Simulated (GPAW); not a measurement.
Computed O K edges (GPAW, LDA, excited-electron core hole (neutral cell), supercells with 5.8 to 6.9 Å between holes, Gaussian full width 0.9 eV up to 4 eV, rising linearly to 3.5 eV at 25 eV, without spin-orbit coupling) of these absorbers are given in random order:
A. AlWO4 (Cmmm): 1 Al at 1.89 Å and 2 W at 2.01 Å (distorted trigonal planar, site symmetry m2m)
B. LiTiO2 (R3m): 3 Ti at 2.07 Å and 3 Li at 2.13 Å (octahedral, site symmetry 3m)
C. BaIrO3 (Pm-3m): 2 Ir at 2.05 Å (linear, site symmetry 4/mmm)

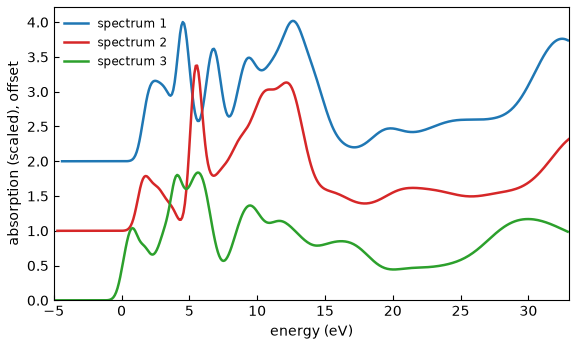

Energy from 524.6 eV of photon energy (total-energy differences, less 8.8 eV, the free-atom term for the hole's spin); mean of 1 over the first 20 eV. In the free atom LDA prices this hole about 4 eV below PBE, which is itself good to a few eV.

Question: Which spectrum belongs to which crystal?

Spectrum 1 is B (rising edge 526.2 eV, maxima 0.9 eV (1.16), 2.9 eV (2.00) and 11.0 eV (2.02) above its zero). Spectrum 2 is A (rising edge 526.0 eV, maxima 0.5 eV (0.79), 4.3 eV (2.38) and 10.9 eV (2.13) above its zero). Spectrum 3 is C (rising edge 524.8 eV, maxima 0.8 eV (1.04), 4.1 eV (1.80) and 5.6 eV (1.84) above its zero). After the best relative shift (up to 4 eV allowed) the most alike pair, LiTiO2 (R3m) and AlWO4 (Cmmm), differs by 39 % r.m.s., the least alike, BaIrO3 (Pm-3m) and AlWO4 (Cmmm), by 49 %. Between 0 and 20 eV on the axis shown, these two part most near 4.2 eV, where BaIrO3 (Pm-3m) is higher by 1.6. The rising edges span 1.4 eV, lowest for BaIrO3 (Pm-3m).

 Lifetime broadening is put in by hand, and intensities beyond about 20 eV depend on it. Meshes are coarse enough for small ripples in AlWO4 (Cmmm), LiTiO2 (R3m) and BaIrO3 (Pm-3m). An odd electron count makes a spin-paired run metallic (right for a metal, not for a magnetic or distorted insulator) in AlWO4 (Cmmm), LiTiO2 (R3m) and BaIrO3 (Pm-3m). No gap over 0.35 eV is found on the unit cell's mesh (right for a metal, a fault of the functional for a small-gap or correlated insulator) in AlWO4 (Cmmm), LiTiO2 (R3m) and BaIrO3 (Pm-3m). Some cells keep the holes under 6.5 Å apart, so shapes are probably not fully converged. AlWO4 (Cmmm) and LiTiO2 (R3m) have several inequivalent sites of the absorber; only the listed one is shown, while a measurement adds them all. The structures are entries of the Crystallography Open Database and the Materials Project (computed), used as given.

Wall times in the study that this comes from, which may hold more runs than are used here (GPAW, LDA, cutoff 500 eV), on shared hosts:

| run | formula | atoms | k-mesh | spectrum's k-mesh | empty bands | core hole | hardware | wall time |
| --- | --- | --- | --- | --- | --- | --- | --- | --- |
| SCF | BaIrO3 | 5 | 6×6×6 | – | – | – | 4 MPI ranks of AMD EPYC 7R32 (Zen 2) | 14 s |
| SCF | BaIrO3 | 10 | 5×5×5 | – | – | – | 4 MPI ranks of AMD EPYC 7R32 (Zen 2) | 23 s |
| core-level spectrum | BaIrO3 | 10 | 5×5×5 | 6×6×6 | 95 | XCH | 4 MPI ranks of AMD EPYC 7R32 (Zen 2) | 71 s |
| SCF | LiTiO2 | 4 | 10×10×10 | – | – | – | 4 MPI ranks of Arm Neoverse V2 | 65 s |
| SCF | LiTiO2 | 28 | 3×3×3 | – | – | – | 4 MPI ranks of Arm Neoverse V2 | 2 min |
| core-level spectrum | LiTiO2 | 28 | 3×3×3 | 4×4×4 | 198 | XCH | 4 MPI ranks of Arm Neoverse V2 | 12 min |
| SCF | AlWO4 | 6 | 6×6×9 | – | – | – | 4 MPI ranks of Arm Neoverse V2 | 13 s |
| SCF | AlWO4 | 30 | 3×3×3 | – | – | – | 4 MPI ranks of Arm Neoverse V2 | 2.4 min |
| core-level spectrum | AlWO4 | 30 | 3×3×3 | 4×3×4 | 204 | XCH | 4 MPI ranks of Arm Neoverse V2 | 14 min |

[Hosts, paths, dates, database ids (printed as entryN), source tags and the programs' standing remarks are cut or masked in the printed files.]
